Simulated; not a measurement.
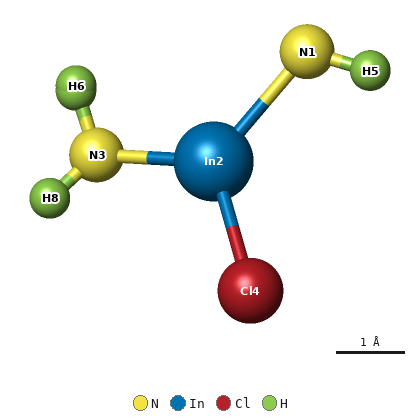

*The structure as given in the input (ball-and-stick view, seen at a tilt; atoms are numbered from 1 in the order of the input). Sticks mark near contacts.*

Bond lengths as drawn: Cl–In 2.27 Å, H–H 0.07 Å, H–N 0.98 to 1.07 Å and In–N 1.95 to 2.14 Å.

Single-point calculation of InN$_{2}$H$_{4}$Cl

InN$_{2}$H$_{4}$Cl, multiplicity 3, computed with UKS B3LYP-d3bj/STO-3G.

Some settings of this run were made unusual or wrong on purpose. The geometry was changed on purpose from one at this level: PBE0-D4/def2-TZVP.

Input file:
```yaml
crystal:
  periodic: [false, false, false]
  atoms:
    - {symbol: N, position_ang: [-0.123463, 1.855383, -0.234039]}
    - {symbol: In, position_ang: [-0.342275, -0.271815, -0.231968]}
    - {symbol: N, position_ang: [0.746418, -1.523582, 0.790899]}
    - {symbol: Cl, position_ang: [-1.833559, -1.097799, -1.736952]}
    - {symbol: H, position_ang: [-0.922917, 2.349042, -0.544776]}
    - {symbol: H, position_ang: [1.661054, -1.040677, 1.045265]}
    - {symbol: H, position_ang: [1.611054, -1.090677, 1.045265]}
    - {symbol: H, position_ang: [0.830761, -2.436953, 0.445199]}
basis:
  gaussian: {orbitals: STO-3G, nuclear_model: gaussian}
magnetization: {spin_polarized: true, initial_magnetization: 2}
hamiltonian: {xc: {name: B3LYP}, dispersion: d3bj}
accuracy: high
```

Launched with:
```bash
dft run in.yaml --threads 4 --pin off --events-out ev --progress --plain --max-ram 10444MiB
```

What the program printed:
```
Functional definition: B3LYP
  name "B3LYP"
  cite "Stephens, Devlin, Chabalowski & Frisch, J. Phys. Chem. 98, 11623 (1994) doi:10.1021/j100096a001"
  cite "Becke, Phys. Rev. A 38, 3098 (1988) doi:10.1103/PhysRevA.38.3098"
  cite "Lee, Yang & Parr, Phys. Rev. B 37, 785 (1988) doi:10.1103/PhysRevB.37.785"
  cite "Vosko, Wilk & Nusair, Can. J. Phys. 58, 1200 (1980) doi:10.1139/p80-159"
  parameter a0 = 0.2
  parameter ax = 0.72
  parameter ac = 0.81
  exchange = (1 - a0 - ax)*slater_x + ax*b88_x + a0*exact_x
  correlation = (1 - ac)*vwn_rpa_c + ac*lyp_c
982 factors; integrals over basis functions are off by at most 5.4e-9 eV
mean field evaluation 1: about -169884.0631 eV, gradient 4.7e1 eV
mean field evaluation 2: about -169781.6761 eV, gradient 9.0e1 eV
mean field evaluation 4: about -169906.7929 eV, gradient 1.3e1 eV
mean field evaluation 8: about -169908.1838 eV, gradient 1.0e-1 eV
mean field evaluation 16: about -169908.2112 eV, gradient 1.7e-4 eV
mean field -169908.21118737 eV, -6244.0115932137 hartree, gradient 2.3e-8 eV, S^2 2.008242; 2 other end points of the search recorded, 0 dependent functions left out
reference -169908.21122277 eV, -6244.0115945149 hartree; 43, 41 occupied and 7, 9 virtual orbitals, 982 factors
Total energy: -169908.50501234 eV, -6244.0223910825 hartree
```

Outcome:

- outcome: converged
- total energy: −169908.5050 eV
- mean-field energy: −169908.2112 eV
- dispersion energy: −0.2938 eV
- ⟨S²⟩: 2.008
- SCF solution under orbital rotations: stable
- hardware: 4 threads of Arm Neoverse N1, 23 GiB of memory available, shared host
- wall time: 4.3 s (CPU time 16 s)
- peak memory: 0.3 GiB

What went wrong:

This input holds a deliberate fault: two atoms are placed far too close. The run converged all the same; its numbers are those of the faulty input and shouldn't be used.
